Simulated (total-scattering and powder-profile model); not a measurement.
# Mn₂B: one structure, two pair distribution functions

Mn₂B, tetragonal, space group I4/mcm (No. 140), a = 5.148 Å and c = 4.208 Å. Both functions were computed from this structure, cut at Q = 18 Å⁻¹.

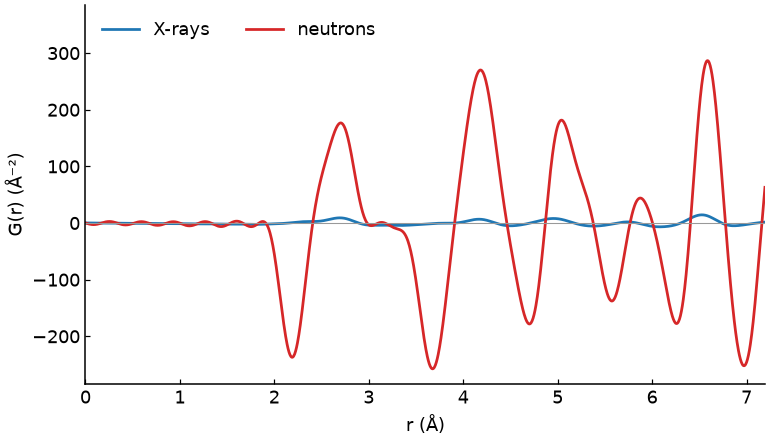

Every pair of atoms contributes at the same distance to both curves, but not with the same weight, since it counts by the product of what both atoms scatter. B–B pairs, nearest at 2.10 Å, have a weight of 0.07 with X-rays and 54.19 with neutrons (1 would be a pair of average scatterers). X-rays weigh atoms by their electrons (Mn 25 and B 5), neutrons by nuclear scattering lengths (Mn −3.7 fm and B 5.3 fm).
